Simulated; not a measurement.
# Single-point calculation of Sn32SO31 (part 1 of 3)

- system: Sn32SO31 (defect cell, 64 atoms in the cell)
- method: DFT PBE, scalar-relativistic, plane waves, PAW, spin-polarised

The structure derives from an entry of the Crystallography Open Database.

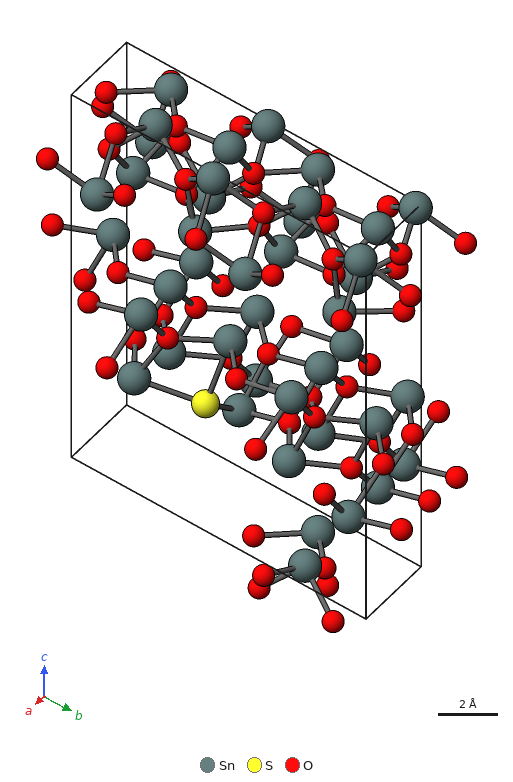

Figure 1. The structure (ball-and-stick view of the cell of the calculation, seen slightly off an axis; bonded neighbours outside the cell are drawn too). An atom can appear more than once, as a periodic image. Near neighbours in the periodic cell (some may lie outside the picture): Sn has 3 O at 2.07 to 2.23 Å; Sn has 2 O at 2.08 to 2.16 Å and 1 S at 2.55 to 2.62 Å; S has 3 Sn at 2.55 to 2.62 Å; O has 3 Sn at 2.07 to 2.23 Å.

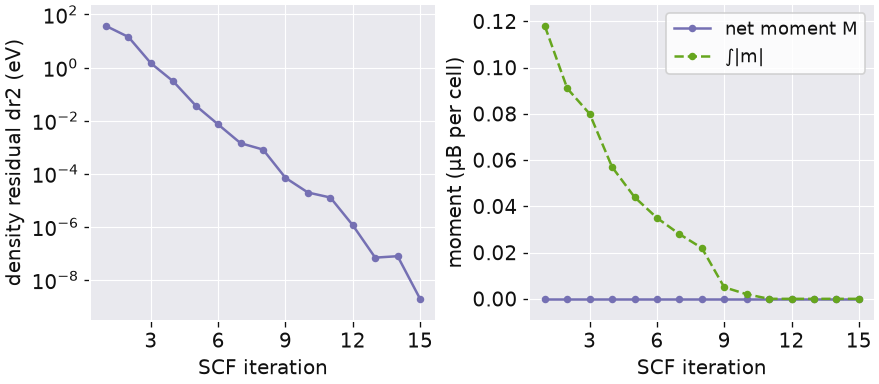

Figure 2. Convergence of the self-consistent field: density residual dr2 and magnetic moment against the SCF iteration. The residual falls almost steadily, with no more than small rises. The net moment stays at 0.0 μB per cell, and ∫|m| falls to zero.

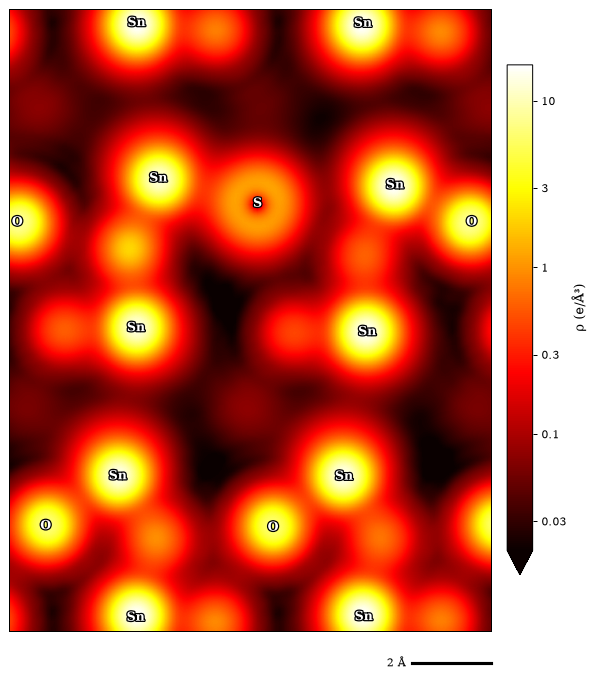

Figure 3. Valence charge density (pseudo) on the (101) plane of the calculation cell. The section cuts through Sn, S and O sites. Sn–O (2.15 Å): ρ at the midpoint is about 0.55 e/Å³. Sn–O (2.20 Å): ρ at the midpoint is about 0.5 e/Å³. Sn–S (2.60 Å): the density is about 0.41 e/Å³ at the midpoint. Away from the nuclei the density in this plane falls to 0.01 e/Å³ at its lowest. In a PAW calculation such maps are meaningful between the atoms, not at the nuclei.

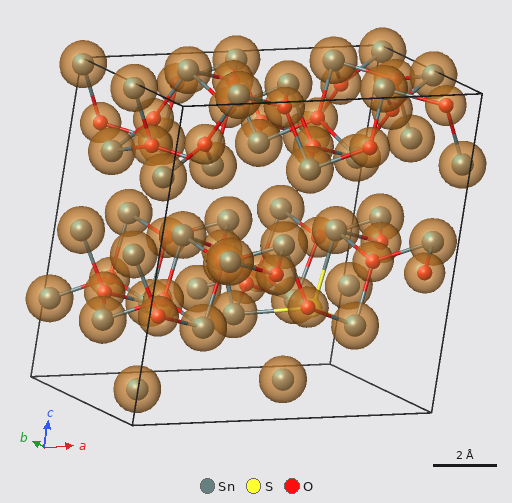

Figure 4. Isosurface of the valence charge density (pseudo) at 1.5 e/Å³ (orange), seen slightly off an axis. Sticks mark near contacts. The outline is the calculation cell. At this value the density breaks into separate islands; it holds about 60 % of the electrons treated as valence (semicore included). It is pinched off along the Sn–O (2.07 Å), Sn–S (2.55 Å), Sn–O (2.11 Å) and Sn–O (2.15 Å) contacts. On the grid the lowest density along these lines, outside the cores, is 0.66 e/Å³ (Sn–O, 2.07 Å), 0.43 e/Å³ (Sn–S, 2.55 Å), 0.6 e/Å³ (Sn–O, 2.11 Å) and 0.55 e/Å³ (Sn–O, 2.15 Å).

The input that produced these results follows, with the program's output.

### Input file
```yaml
crystal:
  lattice:
    - [-10.0, 0.0, 0.0]
    - [0.0, -11.44, 0.0]
    - [0.0, 5.72, 11.12]
  atoms:
    - { symbol: Sn, position: [0.0019416007, -0.0180343155, -0.0180530529] }
    - { symbol: Sn, position: [0.0020170187, 0.481137098, -0.0158929567] }
    - { symbol: Sn, position: [0.7571892241, 0.7478540089, -0.0002526596] }
    - { symbol: Sn, position: [0.7551810038, 0.2401105391, -0.0115137817] }
    - { symbol: Sn, position: [0.5054686079, 0.4440217447, -0.0188136657] }
    - { symbol: Sn, position: [0.5017894358, -0.0528395293, -0.0176287116] }
    - { symbol: Sn, position: [0.2549496971, 0.1986026564, -0.0049628909] }
    - { symbol: Sn, position: [0.2535743212, 0.6971338054, -0.0030986369] }
    - { symbol: Sn, position: [0.0001397609, 0.236662015, 0.4991617338] }
    - { symbol: Sn, position: [-0.0027006602, 0.7465821968, 0.4984428755] }
    - { symbol: Sn, position: [0.747160851, -0.0116755378, 0.4984691704] }
    - { symbol: Sn, position: [0.7624210903, 0.4947614824, 0.5064582868], spin: 0.2 }
    - { symbol: Sn, position: [0.4894002574, 0.752924975, 0.5086447608] }
    - { symbol: Sn, position: [0.5032419353, 0.2435054209, 0.5075733036] }
    - { symbol: Sn, position: [0.2485616948, 0.4905082473, 0.5116160426] }
    - { symbol: Sn, position: [0.2414046422, -0.0005441111, 0.5035937355] }
    - { symbol: Sn, position: [0.7575015039, 0.1676488494, 0.257732193], spin: 0.2 }
    - { symbol: Sn, position: [0.7331919311, 0.6889524526, 0.2587736871] }
    - { symbol: Sn, position: [0.4934978924, 0.9456928708, 0.2656454418] }
    - { symbol: Sn, position: [0.4536354777, 0.4675472753, 0.2597595627] }
    - { symbol: Sn, position: [0.2477134079, 0.6976343109, 0.2679291879] }
    - { symbol: Sn, position: [0.2569131274, 0.1928791809, 0.2672733925] }
    - { symbol: Sn, position: [0.0058833666, 0.4401562614, 0.2644718876] }
    - { symbol: Sn, position: [-0.0005477481, 0.9403928959, 0.2552912565] }
    - { symbol: Sn, position: [0.7496150453, 0.373327808, 0.7530070415] }
    - { symbol: Sn, position: [0.7476808834, 0.8627798099, 0.7493904103] }
    - { symbol: Sn, position: [0.5033058172, 0.1167418629, 0.7644154047] }
    - { symbol: Sn, position: [0.5016509606, 0.6188777673, 0.7719028025] }
    - { symbol: Sn, position: [0.2497659706, 0.8250841261, 0.7550715277] }
    - { symbol: Sn, position: [0.2517537303, 0.3273820851, 0.7553606936] }
    - { symbol: Sn, position: [0.0017334633, 0.5908355233, 0.7699232031] }
    - { symbol: Sn, position: [0.0038131573, 0.0879902255, 0.7647408154] }
    - { symbol: S, position: [0.6909245444, 0.397654471, 0.2804591811], spin: 0.2 }
    - { symbol: O, position: [0.6688721779, 0.8886144313, 0.3196840432] }
    - { symbol: O, position: [0.422164287, 0.0501476267, 0.4483853543] }
    - { symbol: O, position: [0.4129210288, 0.5585202128, 0.4496527867] }
    - { symbol: O, position: [0.1728807378, 0.8909745482, 0.320588311] }
    - { symbol: O, position: [0.1811097143, 0.3885972091, 0.3278581618] }
    - { symbol: O, position: [0.9408228034, 0.5495885212, 0.4529947982] }
    - { symbol: O, position: [0.9182575657, 0.0439555944, 0.4355048092] }
    - { symbol: O, position: [0.8364716916, 0.3574349414, 0.9025896169] }
    - { symbol: O, position: [0.8344695905, 0.8574116925, 0.905560779] }
    - { symbol: O, position: [0.675448389, 0.0674014888, 0.8335168434] }
    - { symbol: O, position: [0.6706704424, 0.5757750048, 0.8491003808] }
    - { symbol: O, position: [0.431025618, 0.7542603505, 0.9490412937] }
    - { symbol: O, position: [0.4335293019, 0.2499082608, 0.9433667873] }
    - { symbol: O, position: [0.0767837476, 0.437097617, 0.807591723] }
    - { symbol: O, position: [0.0731725609, -0.0676669329, 0.8034237383] }
    - { symbol: O, position: [0.8302387836, 0.2950738871, 0.436055126], spin: 0.2 }
    - { symbol: O, position: [0.8164259027, 0.7907595287, 0.4374809929] }
    - { symbol: O, position: [0.5783004581, 0.1371672781, 0.325995092] }
    - { symbol: O, position: [0.5487408638, 0.6565133008, 0.3220883063] }
    - { symbol: O, position: [0.3102153292, 0.8061666938, 0.4546686309] }
    - { symbol: O, position: [0.3291101664, 0.2976317174, 0.4491700856] }
    - { symbol: O, position: [0.0699225678, 0.6386449137, 0.3171207319] }
    - { symbol: O, position: [0.0784244048, 0.1352401042, 0.3184643777] }
    - { symbol: O, position: [0.5746301368, 0.3114702467, 0.8027028948] }
    - { symbol: O, position: [0.5704395846, 0.8115369942, 0.8043872213] }
    - { symbol: O, position: [0.3320629414, -0.0068181734, 0.9072369267] }
    - { symbol: O, position: [0.3368024926, 0.4945074016, 0.9082546599] }
    - { symbol: O, position: [0.1697395597, 0.7144957945, 0.845543573] }
    - { symbol: O, position: [0.1714239831, 0.212436472, 0.8422601058] }
    - { symbol: O, position: [0.9333497339, 0.6400524833, 0.9501599274] }
    - { symbol: O, position: [0.9357910477, 0.1388003767, 0.9449855133] }
magnetization:
  spin_polarized: true
basis:
  ecutwfc: 420
  fft_grid_basis: typed
kpoints:
  mp_grid: { grid: [1, 1, 1] }
hamiltonian:
  xc: pbe
  pseudopotentials: { kind: paw }
scf:
  occupations: { method: gaussian, width: 0.05 }
output:
  forces: true
  stress: false
  eigenvalues: true
  bader: true
  write_density: true
  volumetric_format: npy
  populations: true
```

Run as:
```bash
dft run input.yaml --threads 8 --pin off --max-ram 16384MiB --backend cpu --events-out ev --progress --plain --runs-dir out
```

### Log
```
Engine: dft, aarch64-unknown-linux-gnu
Pseudopotentials: kind: paw
Pseudopotential: Sn, paw, valence charge 14, recommended cutoff 420 eV (normal), Sn.paw
Pseudopotential: S, paw, valence charge 6, recommended cutoff 420 eV (normal), S.paw
Pseudopotential: O, paw, valence charge 6, recommended cutoff 420 eV (normal), O.paw
Functional definition: PBE
  parameter kappa = 0.804
  parameter beta = 0.06672455060314922
  exchange = pbe_x(kappa = kappa, mu = beta*pi^2/3)
  correlation = pbe_c(beta = beta)
Crystal: 64 atoms, lattice volume = 1272.128 Å³
Basis set: ecut = 420 eV, 24819 PW (Γ), exchange–correlation on 144×160×180 points (8 copies of the dense FFT grid, shifted against one another)
Bands: 385, of which v1, the nominal top of the filled ones, is band 320 counted from 1 (319 counted from 0)
Symmetry: 1 space group operations
Space group: P1 (ITA 1), of the structure as read, at distance tolerance 1.1e-4 Å
Magnetic group: BNS 1.1 (UNI 1), of the structure as read, at distance tolerance 1.1e-4 Å
k-points: 1
Non-local potential: Sn, projectors of the file, l = 0: 2, l = 1: 2, l = 2: 2, l = 3: 2
Non-local potential: S, projectors of the file, l = 0: 2, l = 1: 2, l = 2: 2
Non-local potential: O, projectors of the file, l = 0: 2, l = 1: 2, l = 2: 1
PAW form: soft (Blöchl's): semilocal exchange-correlation on the pseudo side does not see the compensation charge
PAW one-centre angular grid: Sn, 590 points (default); XC on 64 Gauss nodes
PAW one-centre angular grid: S, 110 points (default); XC on 64 Gauss nodes
PAW one-centre angular grid: O, 110 points (default); XC on 64 Gauss nodes
Initial density: superposition of atomic densities (chi_scale 0.1, normalization cell, long waves kept (reshape's long-wave potential 0.38 eV rms))
Starting moments: Σ|m| = 0.8 μB on 4 of 64 sites
Initial wavefunctions: pseudopotential atomic-orbital guess
Functional: x = pbe(κ = 0.804, μ = 0.2195149727645171), c = pbe(β = 0.06672455060314922)
```

Timing: the run behind this (64 atoms in its input) took 3 min (wall time) on 8 threads of Arm Neoverse N1, with a peak memory of 2.8 GiB. The host was shared with other jobs. The program was a development build.
